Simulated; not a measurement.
# Ti: geometry relaxation (part 1 of 2)

Ti (6 atoms in the cell), computed with DFT PBE, scalar-relativistic, plane waves, PAW, no spin polarisation.

The structure derives from a Materials Project entry. It belongs to a series of runs on one base structure; here: film's bulk on the substrate's plane, third vector and atoms relaxed. Figures and captions count atoms from 1; the log counts them from 0 in places.

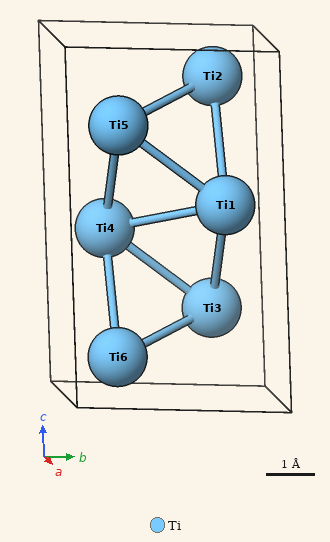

Figure 1. The input geometry (ball-and-stick view of the reduced cell, seen slightly off an axis; atoms are numbered from 1 in the order of the input). An atom can appear more than once, as a periodic image.

Input file:
```yaml
crystal:
  lattice:
    - [5.4700937548, 0.0, 0.0]
    - [-2.7350468774, 8.2051406323, 0.0]
    - [-1.6120919785, 1.0521823026, 2.2874594026]
  atoms:
    - { symbol: Ti, position: [0.25, 0.4444444444, 0.5833333333] }
    - { symbol: Ti, position: [0.25, 0.1111111111, 0.5833333333] }
    - { symbol: Ti, position: [0.25, 0.7777777778, 0.5833333333] }
    - { symbol: Ti, position: [0.75, 0.5555555556, 0.4166666667] }
    - { symbol: Ti, position: [0.75, 0.2222222222, 0.4166666667] }
    - { symbol: Ti, position: [0.75, 0.8888888889, 0.4166666667] }
basis:
  ecutwfc: 420
kpoints:
  mp_grid: { grid: [7, 5, 15] }
hamiltonian:
  xc: pbe
scf:
  occupations: { method: gaussian, width: 0.1 }
output:
  forces: true
  stress: true
  eigenvalues: true
relax:
  adjacent_minimum: "off"
  f_tol: 0.01
  max_steps: 50
  cell: { fix: [a, b, gamma], stress_tol: 0.1 }
```

Machine: 8 threads of Intel Xeon (Sapphire Rapids), 64 GiB of memory available, shared host.

Command:
```bash
dft run input.yaml --threads 8 --pin off --max-ram 28672MiB --backend cpu --events-out ev --progress --plain --runs-dir out
```

Log:
```
Engine: dft, x86_64-unknown-linux-gnu
Pseudopotentials: kind: paw
Pseudopotential: Ti, paw, valence charge 12, recommended cutoff 420 eV (normal), Ti.paw
Functional definition: PBE
  parameter kappa = 0.804
  parameter beta = 0.06672455060314922
  exchange = pbe_x(kappa = kappa, mu = beta*pi^2/3)
  correlation = pbe_c(beta = beta)
Crystal: 6 atoms, lattice volume = 102.668 Å³
Basis set: ecut = 420 eV, 1995 PW (Γ), exchange–correlation on 80×120×40 points (8 copies of the dense FFT grid, shifted against one another)
Bands: 44, of which v1, the nominal top of the filled ones, is band 36 counted from 1 (35 counted from 0)
Symmetry: 6 space group operations
Space group: P-1 (ITA 2), of the structure as read, at distance tolerance 4.7e-5 Å
k-points: 263 of 525
Non-local potential: Ti, projectors of the file, l = 0: 3, l = 1: 2, l = 2: 3, l = 3: 1
PAW form: soft (Blöchl's): semilocal exchange-correlation on the pseudo side does not see the compensation charge
PAW one-centre angular grid: Ti, 590 points (default); XC on 64 Gauss nodes
Initial density: superposition of atomic densities (neutral atoms: chi_scale 0, normalization atom), corrected by the library's trained network
Initial wavefunctions: pseudopotential atomic-orbital guess
Functional: x = pbe(κ = 0.804, μ = 0.2195149727645171), c = pbe(β = 0.06672455060314922)
SCF iter   1: F=—  HF=-14997.911693 eV  |F-HF|=—  |Δ(HF+E_count)|=         —  Δρ=4.69e-3  dr2=9.38e-3  ethr=1.77e-3  ⟨swp⟩=6.4  Hψ=45700  notcnv=0
preconditioner: auto → Kerker (q_TF=auto, 2.572 Å⁻¹)  [metal: Δε(μ)=0.002 eV  Ē_g=2.438 eV  σ=0.100 eV  W_gap=0.01  n_scr=32 (ndim 8)  ℏωp=18.0 eV  f_vac=0.000  D(μ)=6.26/eV (n_scr^D=64)]
SCF iter   2: F=—  HF=-14997.910779 eV  |F-HF|=—  |Δ(HF+E_count)|=   9.14e-4  Δρ=2.60e-3  dr2=3.56e-3  ethr=1.30e-5  ⟨swp⟩=1.9  Hψ=15207  notcnv=0  defer=1
SCF iter   3: F=—  HF=-14997.911100 eV  |F-HF|=—  |Δ(HF+E_count)|=   3.20e-4  Δρ=5.11e-4  dr2=1.44e-4  ethr=4.95e-6  ⟨swp⟩=3.0  Hψ=22578  notcnv=0  defer=1
SCF iter   4: F=—  HF=-14997.911094 eV  |F-HF|=—  |Δ(HF+E_count)|=   6.12e-6  Δρ=1.67e-4  dr2=2.11e-5  ethr=2.00e-7  ⟨swp⟩=2.0  Hψ=19193  notcnv=0  defer=1
SCF iter   5: F=—  HF=-14997.911079 eV  |F-HF|=—  |Δ(HF+E_count)|=   1.51e-5  Δρ=3.72e-5  dr2=1.24e-6  ethr=2.94e-8  ⟨swp⟩=2.2  Hψ=13813  notcnv=0  defer=6
SCF iter   6: F=-14997.911079 eV  HF=-14997.911079 eV  |F-HF|=4.74e-9  |Δ(HF+E_count)|=   2.79e-8  Δρ=7.89e-6  dr2=3.57e-8  ethr=1.39e-10  ⟨swp⟩=5.8  Hψ=40986  notcnv=0
the search or the solves at the SCF's close seem to have found levels that the self-consistency loop had missed (the run counts 1). By its estimate they hold under 1e-12 electrons; where the run keeps them, the occupations were computed again with them
SCF 1 converged in 6 iterations: F = -14997.911079 eV  dr2 = 3.57e-8
  greatest PAW one-centre occupation: 0.999 electrons in one spin orbital (limit 2), on the Ti atom at site 5 (counted from 0), in its partial waves of l = 0
relax step   1: F+E_penalty+E_count = -14997.91107853 eV  Δ(F+E_penalty+E_count) = +0.000e0 eV  max|allowed force component| = 1.007e-1 eV/Å  Δτ_max = 0.0000 Å  P = +1.858 GPa  Ω = 102.668 Å³  fix = [a, b, gamma]  reactions: a +2.219, b +4.641 GPa; gamma -3.864 GPa/rad  (6 SCF iters, dr2 threshold 1.00e-7 eV, accepted)
Crystal: 6 atoms, lattice volume = 101.369 Å³
Basis set: ecut = 420 eV, 1979 PW (Γ), exchange–correlation on 80×120×40 points (8 copies of the dense FFT grid, shifted against one another)
Initial density: handed on by an earlier stage of this run
Initial wavefunctions: those handed on with the density
iter 1 solved again at ethr=7.05e-6 eV; its pass at ethr=3.10e-3 eV (dr2=5.07e-3 eV) is discarded
SCF iter   1: F=—  HF=-14997.920096 eV  |F-HF|=—  |Δ(HF+E_count)|=         —  Δρ=2.94e-3  dr2=5.34e-3  ethr=7.05e-6  ⟨swp⟩=2.4  Hψ=63218  notcnv=0
preconditioner: auto → Kerker (q_TF=auto, 2.577 Å⁻¹)  [metal: Δε(μ)=0.000 eV  Ē_g=2.457 eV  σ=0.100 eV  W_gap=0.00  n_scr=28 (ndim 8)  ℏωp=18.1 eV  f_vac=0.000  D(μ)=6.51/eV (n_scr^D=68)]
SCF iter   2: F=—  HF=-14997.918944 eV  |F-HF|=—  |Δ(HF+E_count)|=   1.15e-3  Δρ=1.54e-3  dr2=1.61e-3  ethr=7.05e-6  ⟨swp⟩=2.0  Hψ=19457  notcnv=0
SCF iter   3: F=—  HF=-14997.918666 eV  |F-HF|=—  |Δ(HF+E_count)|=   2.78e-4  Δρ=2.66e-4  dr2=6.85e-5  ethr=2.23e-6  ⟨swp⟩=2.0  Hψ=18894  notcnv=0
SCF iter   4: F=—  HF=-14997.918675 eV  |F-HF|=—  |Δ(HF+E_count)|=   9.32e-6  Δρ=5.73e-5  dr2=1.75e-6  ethr=9.51e-8  ⟨swp⟩=2.9  Hψ=20400  notcnv=0
iter 5 did not close the SCF: its close was put off for the readings that it lacked (scf_convergence_deferred on its scf_iter line)
SCF iter   5: F=-14997.918676 eV  HF=-14997.918676 eV  |F-HF|=4.94e-8  |Δ(HF+E_count)|=   2.95e-7  Δρ=1.08e-5  dr2=8.41e-8  ethr=2.44e-9  ⟨swp⟩=2.3  Hψ=16669  notcnv=0
SCF iter   6: F=-14997.918676 eV  HF=-14997.918676 eV  |F-HF|=8.91e-11  |Δ(HF+E_count)|=   1.42e-8  Δρ=2.64e-6  dr2=4.80e-9  ethr=1.17e-10  ⟨swp⟩=2.7  Hψ=36166  notcnv=0
SCF 2 converged in 6 iterations: F = -14997.918676 eV  dr2 = 4.80e-9
relax step   2: F+E_penalty+E_count = -14997.91867568 eV  Δ(F+E_penalty+E_count) = -7.597e-3 eV  max|allowed force component| = 2.719e-2 eV/Å  Δτ_max = 0.0351 Å  P = +3.309 GPa  Ω = 101.369 Å³  energy of the carried Pulay correction = +1.249e-4 eV  fix = [a, b, gamma]  reactions: a +3.636, b +4.716 GPa; gamma -3.801 GPa/rad  (6 SCF iters, dr2 threshold 6.00e-7 eV, accepted)
Crystal: 6 atoms, lattice volume = 101.872 Å³
Basis set: ecut = 420 eV, 1985 PW (Γ), exchange–correlation on 80×120×40 points (8 copies of the dense FFT grid, shifted against one another)
iter 1 solved again at ethr=2.40e-6 eV; its pass at ethr=3.10e-3 eV (dr2=1.72e-3 eV) is discarded
SCF iter   1: F=—  HF=-14997.925144 eV  |F-HF|=—  |Δ(HF+E_count)|=         —  Δρ=8.19e-4  dr2=1.70e-3  ethr=2.40e-6  ⟨swp⟩=2.3  Hψ=60328  notcnv=0
preconditioner: auto → Kerker (q_TF=auto, 2.575 Å⁻¹)  [metal: Δε(μ)=0.003 eV  Ē_g=2.445 eV  σ=0.100 eV  W_gap=0.02  n_scr=32 (ndim 8)  ℏωp=18.0 eV  f_vac=0.000  D(μ)=6.53/eV (n_scr^D=68)]
SCF iter   2: F=—  HF=-14997.924917 eV  |F-HF|=—  |Δ(HF+E_count)|=   2.27e-4  Δρ=4.94e-4  dr2=6.96e-4  ethr=2.36e-6  ⟨swp⟩=1.0  Hψ=11583  notcnv=0
SCF iter   3: F=—  HF=-14997.924759 eV  |F-HF|=—  |Δ(HF+E_count)|=   1.58e-4  Δρ=6.21e-5  dr2=3.93e-6  ethr=9.67e-7  ⟨swp⟩=2.0  Hψ=14762  notcnv=0
SCF iter   4: F=—  HF=-14997.924770 eV  |F-HF|=—  |Δ(HF+E_count)|=   1.07e-5  Δρ=2.61e-5  dr2=6.69e-7  ethr=5.45e-9  ⟨swp⟩=2.2  Hψ=17586  notcnv=0
iter 5 did not close the SCF: its close was put off for the readings that it lacked (scf_convergence_deferred on its scf_iter line)
SCF iter   5: F=-14997.924770 eV  HF=-14997.924770 eV  |F-HF|=1.50e-8  |Δ(HF+E_count)|=   1.12e-7  Δρ=5.64e-6  dr2=3.34e-8  ethr=9.29e-10  ⟨swp⟩=2.0  Hψ=14355  notcnv=0
SCF iter   6: F=-14997.924770 eV  HF=-14997.924770 eV  |F-HF|=5.15e-10  |Δ(HF+E_count)|=   7.58e-9  Δρ=1.36e-6  dr2=1.06e-9  ethr=4.63e-11  ⟨swp⟩=1.6  Hψ=32698  notcnv=0
SCF 3 converged in 6 iterations: F = -14997.924770 eV  dr2 = 1.06e-9
relax step   3: F+E_penalty+E_count = -14997.92476951 eV  Δ(F+E_penalty+E_count) = -6.094e-3 eV  max|allowed force component| = 1.760e-2 eV/Å  Δτ_max = 0.0042 Å  P = +2.733 GPa  Ω = 101.872 Å³  energy of the carried Pulay correction = +7.629e-5 eV  fix = [a, b, gamma]  reactions: a +3.157, b +4.439 GPa; gamma -3.744 GPa/rad  (6 SCF iters, dr2 threshold 6.00e-7 eV, accepted)
Crystal: 6 atoms, lattice volume = 102.269 Å³
Basis set: ecut = 420 eV, 1993 PW (Γ), exchange–correlation on 80×120×40 points (8 copies of the dense FFT grid, shifted against one another)
iter 1 solved again at ethr=1.62e-6 eV; its pass at ethr=3.10e-3 eV (dr2=1.16e-3 eV) is discarded
SCF iter   1: F=—  HF=-14997.926157 eV  |F-HF|=—  |Δ(HF+E_count)|=         —  Δρ=6.86e-4  dr2=1.20e-3  ethr=1.62e-6  ⟨swp⟩=2.3  Hψ=56474  notcnv=0
preconditioner: auto → Kerker (q_TF=auto, 2.573 Å⁻¹)  [metal: Δε(μ)=0.002 eV  Ē_g=2.437 eV  σ=0.100 eV  W_gap=0.01  n_scr=32 (ndim 8)  ℏωp=18.0 eV  f_vac=0.000  D(μ)=6.68/eV (n_scr^D=68)]
SCF iter   2: F=—  HF=-14997.925991 eV  |F-HF|=—  |Δ(HF+E_count)|=   1.66e-4  Δρ=4.07e-4  dr2=4.70e-4  ethr=1.62e-6  ⟨swp⟩=1.0  Hψ=11578  notcnv=0
SCF iter   3: F=—  HF=-14997.925894 eV  |F-HF|=—  |Δ(HF+E_count)|=   9.71e-5  Δρ=4.67e-5  dr2=2.92e-6  ethr=6.53e-7  ⟨swp⟩=2.0  Hψ=14756  notcnv=0
iter 4 did not close the SCF: its close was put off for the readings that it lacked (scf_convergence_deferred on its scf_iter line)
SCF iter   4: F=-14997.925893 eV  HF=-14997.925893 eV  |F-HF|=1.34e-7  |Δ(HF+E_count)|=   1.10e-6  Δρ=1.92e-5  dr2=3.70e-7  ethr=4.05e-9  ⟨swp⟩=2.6  Hψ=19489  notcnv=0
iter 5 did not close the SCF: its close was put off for the readings that it lacked (scf_convergence_deferred on its scf_iter line)
SCF iter   5: F=-14997.925893 eV  HF=-14997.925893 eV  |F-HF|=1.38e-8  |Δ(HF+E_count)|=   5.77e-8  Δρ=5.39e-6  dr2=3.01e-8  ethr=5.13e-10  ⟨swp⟩=2.0  Hψ=14860  notcnv=0
SCF iter   6: F=-14997.925893 eV  HF=-14997.925893 eV  |F-HF|=4.51e-10  |Δ(HF+E_count)|=   7.47e-9  Δρ=1.28e-6  dr2=1.22e-9  ethr=4.18e-11  ⟨swp⟩=2.0  Hψ=34291  notcnv=0
SCF 4 converged in 6 iterations: F = -14997.925893 eV  dr2 = 1.22e-9
relax step   4: F+E_penalty+E_count = -14997.92589272 eV  Δ(F+E_penalty+E_count) = -1.123e-3 eV  max|allowed force component| = 3.349e-3 eV/Å  Δτ_max = 0.0035 Å  P = +2.277 GPa  Ω = 102.269 Å³  energy of the carried Pulay correction = +3.817e-5 eV  fix = [a, b, gamma]  reactions: a +2.783, b +4.168 GPa; gamma -3.677 GPa/rad  (6 SCF iters, dr2 threshold 6.00e-7 eV, accepted)
Crystal: 6 atoms, lattice volume = 102.204 Å³
iter 1 solved again at ethr=5.37e-8 eV; its pass at ethr=3.10e-3 eV (dr2=3.87e-5 eV) is discarded
SCF iter   1: F=—  HF=-14997.925946 eV  |F-HF|=—  |Δ(HF+E_count)|=         —  Δρ=1.53e-4  dr2=3.99e-5  ethr=5.37e-8  ⟨swp⟩=2.8  Hψ=56002  notcnv=0
preconditioner: auto → Kerker (q_TF=auto, 2.574 Å⁻¹)  [metal: Δε(μ)=0.000 eV  Ē_g=2.439 eV  σ=0.100 eV  W_gap=0.00  n_scr=32 (ndim 8)  ℏωp=18.0 eV  f_vac=0.000  D(μ)=6.68/eV (n_scr^D=68)]
SCF iter   2: F=—  HF=-14997.925953 eV  |F-HF|=—  |Δ(HF+E_count)|=   6.70e-6  Δρ=8.49e-5  dr2=1.52e-5  ethr=5.37e-8  ⟨swp⟩=1.0  Hψ=11573  notcnv=0
SCF iter   3: F=—  HF=-14997.925949 eV  |F-HF|=—  |Δ(HF+E_count)|=   3.59e-6  Δρ=1.26e-5  dr2=3.16e-7  ethr=2.11e-8  ⟨swp⟩=2.0  Hψ=14714  notcnv=0
iter 4 did not close the SCF: its close was put off for the readings that it lacked (scf_convergence_deferred on its scf_iter line)
SCF iter   4: F=-14997.925949 eV  HF=-14997.925949 eV  |F-HF|=5.05e-9  |Δ(HF+E_count)|=   1.06e-7  Δρ=4.78e-6  dr2=1.91e-8  ethr=4.39e-10  ⟨swp⟩=2.0  Hψ=14769  notcnv=0
iter 5 did not close the SCF: its close was put off for the readings that it lacked (scf_convergence_deferred on its scf_iter line)
SCF iter   5: F=-14997.925949 eV  HF=-14997.925949 eV  |F-HF|=9.79e-10  |Δ(HF+E_count)|=   2.80e-9  Δρ=1.27e-6  dr2=1.59e-9  ethr=2.66e-11  ⟨swp⟩=2.6  Hψ=19254  notcnv=0
SCF iter   6: F=-14997.925949 eV  HF=-14997.925949 eV  |F-HF|=1.82e-11  |Δ(HF+E_count)|=  4.42e-10  Δρ=3.09e-7  dr2=7.55e-11  ethr=2.20e-12  ⟨swp⟩=1.1  Hψ=31574  notcnv=0
SCF 5 converged in 6 iterations: F = -14997.925949 eV  dr2 = 7.55e-11
relax step   5: F+E_penalty+E_count = -14997.92594881 eV  Δ(F+E_penalty+E_count) = -5.608e-5 eV  max|allowed force component| = 1.053e-3 eV/Å  Δτ_max = 0.0013 Å  P = +2.354 GPa  Ω = 102.204 Å³  energy of the carried Pulay correction = +4.442e-5 eV  fix = [a, b, gamma]  reactions: a +2.862, b +4.196 GPa; gamma -3.689 GPa/rad  (6 SCF iters, dr2 threshold 4.40e-8 eV, accepted)
Initial wavefunctions: pseudopotential atomic-orbital guess (no wavefunctions were taken with the density)
iter 1 solved again at ethr=6.33e-7 eV; its pass at ethr=3.10e-3 eV (dr2=4.56e-4 eV) is discarded
SCF iter   1: F=—  HF=-14997.925893 eV  |F-HF|=—  |Δ(HF+E_count)|=         —  Δρ=5.44e-6  dr2=4.01e-9  ethr=6.33e-7  ⟨swp⟩=3.0  Hψ=69741  notcnv=0
eigensolver tolerance schedule: the retry pair's looser diagonalisation over-reported the residual by 113721.65 of it (diagonalisation noise at an unbounded share of the residual, at the tolerance the schedule requests for it); recorded, not acted on — ethr = c·dr2/N_el stays at c = 1.0e-1
preconditioner: auto → Kerker (q_TF=auto, 2.574 Å⁻¹)  [metal: Δε(μ)=0.001 eV  Ē_g=2.439 eV  σ=0.100 eV  W_gap=0.01  n_scr=32 (ndim 8)  ℏωp=18.0 eV  f_vac=0.000  D(μ)=6.69/eV (n_scr^D=68)]
SCF iter   2: F=—  HF=-14997.925905 eV  |F-HF|=—  |Δ(HF+E_count)|=   1.15e-5  Δρ=2.84e-6  dr2=1.09e-9  ethr=5.57e-12  ⟨swp⟩=3.1  Hψ=25011  notcnv=0
iter 3 did not close the SCF: its close was put off for the readings that it lacked (scf_convergence_deferred on its scf_iter line)
SCF iter   3: F=-14997.925905 eV  HF=-14997.925905 eV  |F-HF|=2.18e-11  |Δ(HF+E_count)|=   1.71e-9  Δρ=3.63e-7  dr2=3.43e-11  ethr=1.51e-12  ⟨swp⟩=2.1  Hψ=19340  notcnv=0
iter 4 did not close the SCF: its close was put off for the readings that it lacked (scf_convergence_deferred on its scf_iter line)
SCF iter   4: F=-14997.925905 eV  HF=-14997.925905 eV  |F-HF|=0.00e0  |Δ(HF+E_count)|=  2.91e-11  Δρ=8.31e-8  dr2=4.54e-12  ethr=1.00e-12  ⟨swp⟩=1.0  Hψ=11572  notcnv=0
iter 5 did not close the SCF: its close was put off for the readings that it lacked (scf_convergence_deferred on its scf_iter line)
SCF iter   5: F=-14997.925905 eV  HF=-14997.925905 eV  |F-HF|=1.82e-12  |Δ(HF+E_count)|=  1.82e-12  Δρ=3.06e-8  dr2=7.01e-13  ethr=1.00e-12  ⟨swp⟩=1.0  Hψ=11572  notcnv=0
iter 6 did not close the SCF: its close was put off for the readings that it lacked (scf_convergence_deferred on its scf_iter line)
SCF iter   6: F=-14997.925905 eV  HF=-14997.925905 eV  |F-HF|=3.64e-12  |Δ(HF+E_count)|=  1.82e-12  Δρ=4.43e-9  dr2=1.58e-14  ethr=1.00e-12  ⟨swp⟩=1.0  Hψ=11572  notcnv=0
SCF iter   7: F=-14997.925905 eV  HF=-14997.925905 eV  |F-HF|=5.46e-12  |Δ(HF+E_count)|=  1.82e-12  Δρ=1.66e-9  dr2=2.39e-15  ethr=1.00e-12  ⟨swp⟩=1.0  Hψ=24330  notcnv=0
SCF 6 converged in 7 iterations: F = -14997.925905 eV  dr2 = 2.39e-15
relax step   6: F+E_penalty+E_count = -14997.92590494 eV  Δ(F+E_penalty+E_count) = +4.386e-5 eV  max|allowed force component| = 1.053e-3 eV/Å  Δτ_max = 0.0000 Å  P = +2.355 GPa  Ω = 102.204 Å³  fix = [a, b, gamma]  reactions: a +2.863, b +4.196 GPa; gamma -3.689 GPa/rad  stress off target by 1.54e-2 GPa on what of the cell is left free  SCF on the basis re-selected at this cell (its energy is not comparable with the rows above)  (7 SCF iters)
```

Cost: the PBE cell relaxation behind this (6 atoms in its input) took 53 s of wall time on 8 threads of Intel Xeon Platinum 8488C (Sapphire Rapids). The machine was shared, so the time is rough. The program was a development build.
